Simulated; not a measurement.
# MgIn2O4 (Fd-3m): the dielectric response by several routes, part 2 of 2

How strongly does MgIn2O4 (Fd-3m) screen? Routes: perturbation theory, a sum over states and the RPA step of G0W0.

Linear response on LDA, plane waves, PAW. Known limits of the many-body steps: not at the basis limit; no spin-orbit coupling.

So far. Step 2 (Response to a homogeneous field): One over ε∞ averages 0.24, near the quarter of exact exchange in PBE0. Step 3 (Independent-particle spectrum): The sum gives ε∞ = 4.47 without local fields.

## (3) Independent-particle spectrum (continued)

Level of this step: independent-particle optics on LDA, plane waves, PAW.

Independent particles, no local fields, Gaussian width 0.2 eV. ε₁, xx=yy=zz against photon energy:

| photon energy (eV) | ε₁, xx=yy=zz |
| --- | --- |
| 0 | 4.39 |
| 2 | 5.00 |
| 4 | 4.88 |
| 6 | 4.78 |
| 8 | 1.63 |
| 10 | 1.18 |
| 12 | 1.57 |
| 14 | -0.853 |
| 16 | -0.234 |
| 18 | 0.331 |
| 20 | 0.537 |
| 22 | 0.799 |
| 24 | 0.819 |

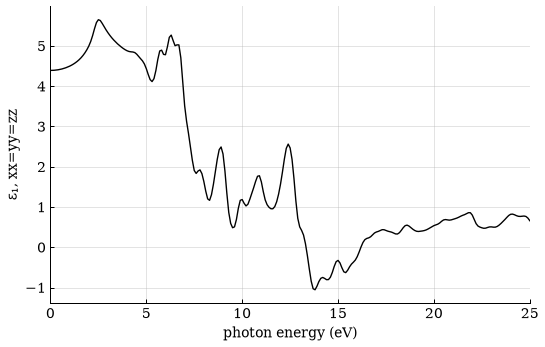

ε₁, xx=yy=zz against photon energy.

## (4) RPA screening from the G0W0 run

Now the one-shot GW correction: screening in the RPA, then the self-energy of the levels asked for.

This step: G0W0 on LDA, plane waves, PAW.

The input, input.yaml:

```yaml
crystal:
  lattice:
    - [0.0, 4.529841, 4.529841]
    - [4.529841, 0.0, 4.529841]
    - [4.529841, 4.529841, 0.0]
  atoms:
    - { symbol: Mg, position: [0.75, 0.75, 0.75] }
    - { symbol: Mg, position: [0.5, 0.5, 0.5] }
    - { symbol: In, position: [0.625, 0.125, 0.125] }
    - { symbol: In, position: [0.125, 0.125, 0.125] }
    - { symbol: In, position: [0.125, 0.625, 0.125] }
    - { symbol: In, position: [0.125, 0.125, 0.625] }
    - { symbol: O, position: [0.369122, 0.369122, 0.369122] }
    - { symbol: O, position: [0.357366, 0.880878, 0.880878] }
    - { symbol: O, position: [0.880878, 0.880878, 0.357366] }
    - { symbol: O, position: [0.880878, 0.357366, 0.880878] }
    - { symbol: O, position: [0.369122, 0.369122, 0.892634] }
    - { symbol: O, position: [0.369122, 0.892634, 0.369122] }
    - { symbol: O, position: [0.880878, 0.880878, 0.880878] }
    - { symbol: O, position: [0.892634, 0.369122, 0.369122] }
kpoints:
  mp_grid: { grid: [4, 4, 4] }
hamiltonian:
  xc: lda
scf:
  occupations: { method: fixed }
gw:
  n_empty_bands: 1019
  ecut_chi: 180.0
  qp_bands: [v4, c4]
  qp_kpoints: band_edges
  screening: { model: contour_deformation }
```

The run is started by

```
> dft run input.yaml --threads 3 --pin off --max-ram 92160MiB --backend cuda --events-out ev --progress --plain --runs-dir out --devices 1 --max-vram 13GiB
```

Numbers of over 12 decimals in the logs are rounded to 6 here.

The program printed:

```text
GPUs: using 1 of 1 available (devices: 1).
[...]
GPU FFT provider: cuFFT
GPU libraries: cuBLAS 13.8.2, cuFFT 12.4.0, cuSOLVER 12.3.4
Crystal: 14 atoms, lattice volume = 185.900 Å³
Basis set: ecut = 420 eV, 3695 PW (Γ)
Bands: 74, of which v1, the nominal top of the filled ones, is band 60 counted from 1 (59 counted from 0)
Symmetry: 48 space group operations
[...]
k-points: 8 of 64
[...]
0    64     11.9119    -9.7642    -4.3721   -15.2252  0.8144    13.0168    13.0008  root
[...]
7    61     11.6376   -14.2666    -3.9259   -19.3482  0.7784    12.8155    12.7934  root
     7    62     11.6376   -14.2666    -3.9259   -19.3482  0.7784    12.8155    12.7934  root
     7    63     12.6102   -12.7452    -4.1883   -18.1004  0.7815    13.8008    13.7770  root
     7    64     12.6102   -12.7452    -4.1883   -18.1004  0.7815    13.8008    13.7770  root
[key lines of the parts left out:]
SCF converged after 7 iterations
Free energy (F): -30080.647178 eV
Fermi energy:    6.729504 eV
```

Wall time 66 s (1 × NVIDIA H100 80GB HBM3 (shared by 6 runs) with 3 threads of AMD EPYC 7R13 (Zen 3), shared host); peak memory 3.7 GiB; 90 s of CPU time.

Numbers from this step:

| Item | Value |
| --- | --- |
| bands summed | 1079 |
| RPA ε∞ on this mesh (eigenvalues) | 4.073, 4.073, 4.073 |
| plane waves in the screening matrix | 965 |
| G0W0 gap on the mesh | 3.193 eV |
| k of the valence top | 0, 0, 0 |
| k of the conduction bottom | 0, 0, 0 |
| starting gap on the mesh | 1.694 eV |
| least direct G0W0 gap on the computed points | 3.193 eV |

The gap on the mesh goes from 1.69 eV to 3.19 eV, a correction of +1.50 eV. Between the two edge states, bare exchange in place of the xc potential would open the gap by 8.87 eV, and correlation takes back 7.37 eV.

Mean over the mesh in bins of 0.25 1/Å. Table of static inverse dielectric function, diagonal by length of q+G:

| length of q+G (Å⁻¹) | static inverse dielectric function, diagonal |
| --- | --- |
| 0.32 | 0.270 |
| 0.79 | 0.353 |
| 1.01 | 0.403 |
| 1.51 | 0.529 |
| 1.77 | 0.589 |
| 2.26 | 0.690 |
| 2.52 | 0.735 |
| 3.00 | 0.801 |
| 3.26 | 0.829 |
| 3.75 | 0.870 |
| 4.00 | 0.887 |
| 4.50 | 0.915 |
| 4.75 | 0.926 |
| 5.24 | 0.945 |
| 5.49 | 0.953 |
| 6.00 | 0.967 |
| 6.24 | 0.972 |
| 6.76 | 0.980 |

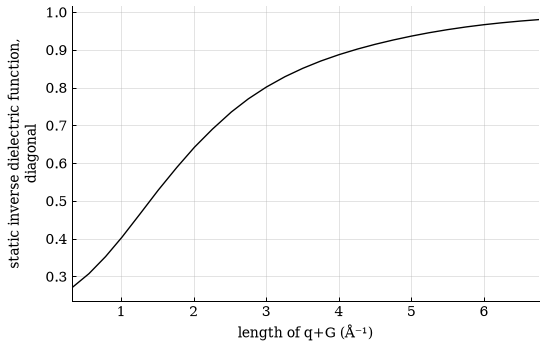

Static inverse dielectric function, diagonal, plotted against length of q+G.

## (5) The values together

Times are wall times on 1 × NVIDIA H100 80GB HBM3 (shared by 6 runs) with 3 threads of AMD EPYC 7R13 (Zen 3), shared host, good to a factor of about two.

| method | mesh | ε∞, low | middle | high | mean | time |
| --- | --- | --- | --- | --- | --- | --- |
| perturbation theory (local fields and xc kernel) | 4×4×4 (response on 64 points) | 4.18 | 4.18 | 4.18 | 4.18 | 44 s |
| sum over states (no local fields) | 4×4×4 | 4.47 | 4.47 | 4.47 | 4.47 | 26 s |
| RPA with local fields, on the GW mesh | 4×4×4 | 4.07 | 4.07 | 4.07 | 4.07 | 66 s |

## (6) Results

```
perturbation theory (local fields and xc kernel) : 4.18, 4.18, 4.18
sum over states (no local fields)                : 4.47, 4.47, 4.47
RPA with local fields, on the GW mesh            : 4.07, 4.07, 4.07
```

What this shows: Mean Born effective charge: Mg1 2.22, In3 2.97, O7 -2.04 e. Distinct peaks of the ε₂, xx=yy=zz stand at 6.9, 9.2, 11.1 and 12.8 eV; the one at 6.9 eV is strongest. The most distinct maxima of the loss function, xx=yy=zz lie at 16.2, 19.5 and 23.2 eV, the highest at 16.2 eV. The sum without local fields gives 4.47 in the mean against 4.18 by perturbation theory; local fields lower ε∞ and the xc kernel gives part of it back, though the sum also carries the error of its own mesh. The RPA values on the 4×4×4 mesh average 0.98 times those of perturbation theory (means 4.07 and 4.18). Without the xc kernel RPA should lie a little lower, and the mean does, by little. LDA usually puts the gap too low, which tends to raise ε∞. Ions are clamped, so the lattice part of the static constant is not in these numbers.

[Paths, hosts, dates, memory and timing lines, banners, echoed tables and standing remarks are left out of the program output.]

[Logs are printed without paths, hosts, clocks, repeated set-up lines and the standing remarks that a program may print on its own settings, such as how far it seeks lower states.]

[Runs of the session that timed out or met a known fault of the program may be left out.]

[Cells called generated may have been cut or substituted from an entry of the Crystallography Open Database or the Materials Project.]

[Hosts, paths, dates, database ids (printed as entryN), source tags and the programs' standing remarks are cut or masked in the printed files.]
